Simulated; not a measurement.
# C₃H₉GeN: a spread of methods and bases, part 2 of 2

Gaussian basis; the settings change from run to run.

**6. CCSD(T)/6-31G**

The input, in.yaml:

```yaml
crystal:
  periodic: [false, false, false]
  atoms:
    - {symbol: C, position_ang: [-1.626181, 1.444449, -0.305871]}
    - {symbol: C, position_ang: [-1.044160, 0.259257, -0.521977]}
    - {symbol: N, position_ang: [0.216205, -0.128953, -0.133608]}
    - {symbol: C, position_ang: [1.007942, 0.822789, 0.603921]}
    - {symbol: Ge, position_ang: [0.680260, -1.913368, -0.114688]}
    - {symbol: H, position_ang: [-2.613540, 1.630944, -0.704010]}
    - {symbol: H, position_ang: [-1.151059, 2.242861, 0.248488]}
    - {symbol: H, position_ang: [-1.585784, -0.501201, -1.079860]}
    - {symbol: H, position_ang: [0.554445, 1.080153, 1.570814]}
    - {symbol: H, position_ang: [2.005623, 0.420310, 0.788505]}
    - {symbol: H, position_ang: [1.118179, 1.750093, 0.030365]}
    - {symbol: H, position_ang: [0.373645, -2.564232, 1.250554]}
    - {symbol: H, position_ang: [2.191185, -1.983567, -0.382774]}
    - {symbol: H, position_ang: [-0.139759, -2.588834, -1.221061]}
basis:
  gaussian: {orbitals: 6-31G}
hamiltonian: {xc: {name: HF}}
correlation: {method: ccsd_t}
```

Launch:

```sh
$ dft run in.yaml --threads 4 --pin off --events-out ev --progress --plain --max-ram 11315MiB
```

Log, cut to the lines that bear on the results:

```text
Functional definition: HF
  name "HF"
  cite "Fock, Z. Phys. 61, 126 (1930) doi:10.1007/BF01340294"
  parent pbe
[...]
1052 factors; integrals over basis functions are off by at most 4.1e-4 eV
[...]
mean field -61176.69547638 eV, -2248.2020917034 hartree, gradient 4.2e-6 eV, S^2 0.000000; 0 other end points of the search recorded, 0 dependent functions left out
13 core orbitals not correlated: weight in the atoms' cores, before any rotation towards them, 1.000 or more for the frozen orbitals, at most 0.000 for the correlated occupied ones
reference -61176.69547638 eV, -2248.2020917034 hartree; 20, 20 occupied and 50, 50 virtual orbitals, 1052 factors
second order -16.16608467 eV of doubles, -0.00000000 eV of singles
cycle   1  -16.53996484 eV  change   -3.7e-1 eV  update   1.1e-1
[...]
cycle   9  -17.30105208 eV  change    3.0e-6 eV  update   1.9e-5
perturbative correction -0.40902331 eV, -0.0150313294 hartree
Total energy: -61194.40555177 eV, -2248.8529249696 hartree
```

Run time: 2.4 s. Hardware: 4 threads of Arm Neoverse V2, shared host; peak memory 0.31 GiB.

T1 0.010.

**7. MP2/pcseg-2**

This run has a point charge of 2.00 e beside it.

Changes to in.yaml since step 6:

```diff
@@ -18,4 +18,5 @@
 basis:
-  gaussian: {orbitals: 6-31G}
+  gaussian: {orbitals: pcseg-2, point_charges: [{charge: 2.00, position_ang: [4.766, 0.865, -0.823]}]}
 hamiltonian: {xc: {name: HF}}
-correlation: {method: ccsd_t}
+correlation: {method: mp2}
+output: {forces: true}
```

Launched as before.

Log, cut to the lines that bear on the results:

```text
Functional definition: HF
  name "HF"
  cite "Fock, Z. Phys. 61, 126 (1930) doi:10.1007/BF01340294"
  parent pbe
[...]
1710 factors; integrals over basis functions are off by at most 1.2e-3 eV
[...]
mean field -61190.59141989 eV, -2248.7127582085 hartree, gradient 2.6e-6 eV, S^2 0.000000; 0 other end points of the search recorded, 0 dependent functions left out
13 core orbitals not correlated: weight in the atoms' cores, before any rotation towards them, 1.000 or more for the frozen orbitals, at most 0.000 for the correlated occupied ones
reference -61190.59141989 eV, -2248.7127582085 hartree; 20, 20 occupied and 256, 256 virtual orbitals, 1710 factors
second order -24.79981781 eV of doubles, -0.00000000 eV of singles
[...]
Total energy: -61215.39123770 eV, -2249.6241347032 hartree
Atom 0 at    -1.626181     1.444449    -0.305871 Å, force     0.055903     0.276465     0.046606 eV/Å
[...]
Atom 4 at     0.680260    -1.913368    -0.114688 Å, force    -1.133025    -0.580685     0.257990 eV/Å
Atom 5 at    -2.613540     1.630944    -0.704010 Å, force     0.158770    -0.062261     0.085373 eV/Å
Atom 6 at    -1.151059     2.242861     0.248488 Å, force    -0.090440    -0.087990    -0.033157 eV/Å
Atom 7 at    -1.585784    -0.501201    -1.079860 Å, force     0.106398     0.123766     0.106731 eV/Å
Atom 8 at     0.554445     1.080153     1.570814 Å, force     0.310362     0.022438    -0.088011 eV/Å
Atom 9 at     2.005623     0.420310     0.788505 Å, force     0.320365    -0.277598     0.148352 eV/Å
Atom 10 at     1.118179     1.750093     0.030365 Å, force    -0.175505     0.153512    -0.008556 eV/Å
Atom 11 at     0.373645    -2.564232     1.250554 Å, force     0.292480     0.213371    -0.328491 eV/Å
Atom 12 at     2.191185    -1.983567    -0.382774 Å, force     0.279265     0.289310    -0.047618 eV/Å
Atom 13 at    -0.139759    -2.588834    -1.221061 Å, force     0.354145     0.213644     0.189107 eV/Å
Dipole moment:    -0.660864    -0.300954     0.161590 e Å
```

It took 13 s on 4 threads of Arm Neoverse V2, shared host; peak memory 0.98 GiB.

Largest force 1.659 eV/Å, dipole 3.57 D.

**8. SVWN5/6-31G***

Options: charge -1, multiplicity 2, finite nuclei.

Changes to in.yaml since step 7:

```diff
@@ -18,5 +18,6 @@
 basis:
-  gaussian: {orbitals: pcseg-2, point_charges: [{charge: 2.00, position_ang: [4.766, 0.865, -0.823]}]}
-hamiltonian: {xc: {name: HF}}
-correlation: {method: mp2}
+  gaussian: {orbitals: "6-31G*", nuclear_model: gaussian}
+total_charge: -1
+magnetization: {spin_polarized: true, initial_magnetization: 1}
+hamiltonian: {xc: {name: SVWN5}}
 output: {forces: true}
```

The command is unchanged.

Log, cut to the lines that bear on the results:

```text
Functional definition: SVWN5
  name "SVWN5"
  cite "Dirac, Proc. Camb. Phil. Soc. 26, 376 (1930) doi:10.1017/S0305004100016108"
  cite "Slater, Phys. Rev. 81, 385 (1951) doi:10.1103/PhysRev.81.385"
  cite "Vosko, Wilk & Nusair, Can. J. Phys. 58, 1200 (1980) doi:10.1139/p80-159"
[...]
1440 factors; their error is unknown
[...]
mean field -61126.77078295 eV, -2246.3673930602 hartree, gradient 2.3e-5 eV, S^2 0.750503; 4 other end points of the search recorded, 0 dependent functions left out
[...]
reference -61126.77082310 eV, -2246.3673945356 hartree; 34, 33 occupied and 79, 80 virtual orbitals, 1440 factors
Total energy: -61126.77082310 eV, -2246.3673945356 hartree
Atom 0 at    -1.626181     1.444449    -0.305871 Å, force    -0.254149     0.370377     0.115416 eV/Å
Atom 1 at    -1.044160     0.259257    -0.521977 Å, force     1.660852    -0.046118     0.452880 eV/Å
[...]
Atom 4 at     0.680260    -1.913368    -0.114688 Å, force     0.852405    -2.559676     0.410296 eV/Å
Atom 5 at    -2.613540     1.630944    -0.704010 Å, force    -0.652905     0.149978    -0.159846 eV/Å
Atom 6 at    -1.151059     2.242861     0.248488 Å, force     0.246486     0.415958     0.216714 eV/Å
Atom 7 at    -1.585784    -0.501201    -1.079860 Å, force    -0.157863    -0.612274    -0.314275 eV/Å
Atom 8 at     0.554445     1.080153     1.570814 Å, force    -0.230300     0.155537     0.465526 eV/Å
Atom 9 at     2.005623     0.420310     0.788505 Å, force     0.595592    -0.519716     0.065242 eV/Å
Atom 10 at     1.118179     1.750093     0.030365 Å, force    -0.020886     0.508973    -0.277327 eV/Å
Atom 11 at     0.373645    -2.564232     1.250554 Å, force     0.001249    -0.199190     0.134059 eV/Å
Atom 12 at     2.191185    -1.983567    -0.382774 Å, force     0.210859     0.094458    -0.004345 eV/Å
Atom 13 at    -0.139759    -2.588834    -1.221061 Å, force    -0.285420     0.172746    -0.194985 eV/Å
Dipole moment:    -0.030681     0.617719     0.064984 e Å
```

Run time: 1.8 s. Hardware: 4 threads of Arm Neoverse V2, shared host.

Largest force 2.729 eV/Å, ⟨S²⟩ 0.751.

**9. B3LYP/aug-cc-pVDZ**

This run has unrestricted orbitals, D3(BJ) dispersion.

Changes to in.yaml since step 8:

```diff
@@ -18,6 +18,5 @@
 basis:
-  gaussian: {orbitals: "6-31G*", nuclear_model: gaussian}
-total_charge: -1
-magnetization: {spin_polarized: true, initial_magnetization: 1}
-hamiltonian: {xc: {name: SVWN5}}
+  gaussian: {orbitals: aug-cc-pVDZ}
+magnetization: {spin_polarized: true, initial_magnetization: 0}
+hamiltonian: {xc: {name: B3LYP}, dispersion: d3bj}
 output: {forces: true}
```

The command is unchanged.

Log, cut to the lines that bear on the results:

```text
Functional definition: B3LYP
  name "B3LYP"
  cite "Stephens, Devlin, Chabalowski & Frisch, J. Phys. Chem. 98, 11623 (1994) doi:10.1021/j100096a001"
  cite "Becke, Phys. Rev. A 38, 3098 (1988) doi:10.1103/PhysRevA.38.3098"
  cite "Lee, Yang & Parr, Phys. Rev. B 37, 785 (1988) doi:10.1103/PhysRevB.37.785"
  cite "Vosko, Wilk & Nusair, Can. J. Phys. 58, 1200 (1980) doi:10.1139/p80-159"
[...]
2107 factors; integrals over basis functions are off by at most 7.0e-4 eV
[...]
mean field -61266.24044050 eV, -2251.4928084390 hartree, gradient 4.8e-5 eV, S^2 0.000000; 0 other end points of the search recorded, 0 dependent functions left out
[...]
reference -61266.24085480 eV, -2251.4928236642 hartree; 33, 33 occupied and 176, 176 virtual orbitals, 2107 factors
Total energy: -61266.78387574 eV, -2251.5127793156 hartree
[...]
Atom 4 at     0.680260    -1.913368    -0.114688 Å, force     0.128838    -0.477417    -0.011808 eV/Å
Atom 5 at    -2.613540     1.630944    -0.704010 Å, force    -0.211964     0.053139    -0.078491 eV/Å
Atom 6 at    -1.151059     2.242861     0.248488 Å, force     0.062530     0.172163     0.101544 eV/Å
Atom 7 at    -1.585784    -0.501201    -1.079860 Å, force    -0.109740    -0.121382    -0.104181 eV/Å
Atom 8 at     0.554445     1.080153     1.570814 Å, force    -0.086391     0.050863     0.185229 eV/Å
Atom 9 at     2.005623     0.420310     0.788505 Å, force     0.170775    -0.066414     0.037351 eV/Å
Atom 10 at     1.118179     1.750093     0.030365 Å, force     0.024347     0.169151    -0.098480 eV/Å
Atom 11 at     0.373645    -2.564232     1.250554 Å, force    -0.020876    -0.031251     0.083342 eV/Å
Atom 12 at     2.191185    -1.983567    -0.382774 Å, force     0.074890     0.003740    -0.012542 eV/Å
Atom 13 at    -0.139759    -2.588834    -1.221061 Å, force    -0.041457    -0.028520    -0.052208 eV/Å
Dipole moment:     0.238367    -0.195391     0.067467 e Å
```

It took 10 s on 4 threads of Arm Neoverse V2, shared host; peak memory 1 GiB.

Largest force 0.495 eV/Å, dipole 1.52 D, ⟨S²⟩ 0.000.

**10. r2SCAN50/def2-TZVP**

Options: charge +1, multiplicity 2, D4 dispersion.

Changes to in.yaml since step 9:

```diff
@@ -18,5 +18,5 @@
 basis:
-  gaussian: {orbitals: aug-cc-pVDZ}
-magnetization: {spin_polarized: true, initial_magnetization: 0}
-hamiltonian: {xc: {name: B3LYP}, dispersion: d3bj}
-output: {forces: true}
+  gaussian: {orbitals: def2-TZVP}
+total_charge: 1
+magnetization: {spin_polarized: true, initial_magnetization: 1}
+hamiltonian: {xc: {name: r2SCAN50}, dispersion: d4}
```

The command is unchanged.

Log, cut to the lines that bear on the results:

```text
Functional definition: r2SCAN50
  name "r2SCAN50"
  cite "Bursch, Neugebauer, Ehlert & Grimme, J. Chem. Phys. 156, 134105 (2022) doi:10.1063/5.0086040"
  cite "Furness, Kaplan, Ning, Perdew & Sun, J. Phys. Chem. Lett. 11, 8208 (2020) doi:10.1021/acs.jpclett.0c02405"
  cite "Furness, Kaplan, Ning, Perdew & Sun, J. Phys. Chem. Lett. 11, 9248 (2020) doi:10.1021/acs.jpclett.0c03077"
  parent r2scan
[...]
1688 factors; their error is unknown
[...]
mean field -61254.44067688 eV, -2251.0591751242 hartree, gradient 8.7e-5 eV, S^2 0.822575; 0 other end points of the search recorded, 0 dependent functions left out
reference -61254.44068588 eV, -2251.0591754550 hartree; 33, 32 occupied and 193, 194 virtual orbitals, 1688 factors
Total energy: -61254.52868213 eV, -2251.0624092574 hartree
```

It took 11 s on 4 threads of Arm Neoverse V2, shared host; peak memory 0.97 GiB.

⟨S²⟩ 0.823.

**11. All runs side by side**

| level | charge | multiplicity | geometry | functions | energy (eV) | time |
| --- | --- | --- | --- | --- | --- | --- |
| wPBEh/STO-3G | 0 | 1 | relaxed | 47 | -60545.070 | 0.6 s |
| wB97X/def2-SVP | 1 | 2 | relaxed | 133 | -61246.762 | 9 s |
| PBE0/pcseg-2 | 0 | 1 | relaxed | 289 | -61255.399 | 29 s |
| SVWN5/def2-SVPD | 0 | 1 | shaken | 190 | -61124.261 | 1.8 s |
| CCSD(T)/6-31G | 0 | 1 | relaxed | 83 | -61194.406 | 2.4 s |
| MP2/pcseg-2 | 0 | 1 | relaxed, point charge | 289 | -61215.391 | 13 s |
| SVWN5/6-31G* | -1 | 2 | relaxed | 113 | -61126.771 | 1.8 s |
| B3LYP/aug-cc-pVDZ | 0 | 1 | relaxed | 209 | -61266.784 | 10 s |
| r2SCAN50/def2-TZVP | 1 | 2 | relaxed | 226 | -61254.529 | 11 s |

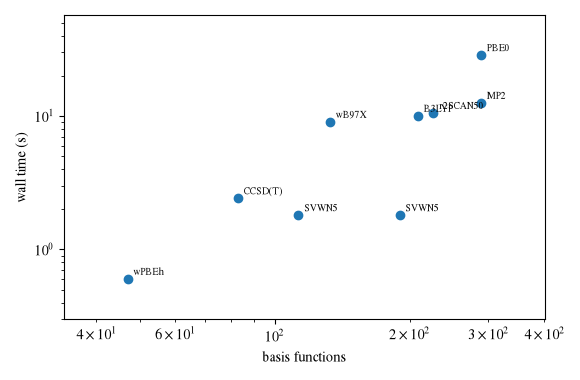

Wall time against the number of basis functions (shared host).

**12. Outcome**

This closing draws on all 2 parts.

| quantity | value |
| --- | --- |
| runs | 9 |
| quickest | wPBEh/STO-3G, 0.6 s |
| slowest | PBE0/pcseg-2, 29 s |
| spread of total energies, same state and geometry | 721.7 eV |
| dipole, same state and geometry | 1.50 to 1.52 D |

**Reading.** Run time spans a factor of 48, from wPBEh/STO-3G to PBE0/pcseg-2. The jobs differ in tasks and options as well as level. The totals spread over 722 eV; they can't be compared across methods or bases. At the PBE0-D4/def2-TZVP geometry and in the same state, the sound runs without point charges leave forces up to 0.49 eV/Å (B3LYP/aug-cc-pVDZ), against 9.3 eV/Å where the atoms were moved.
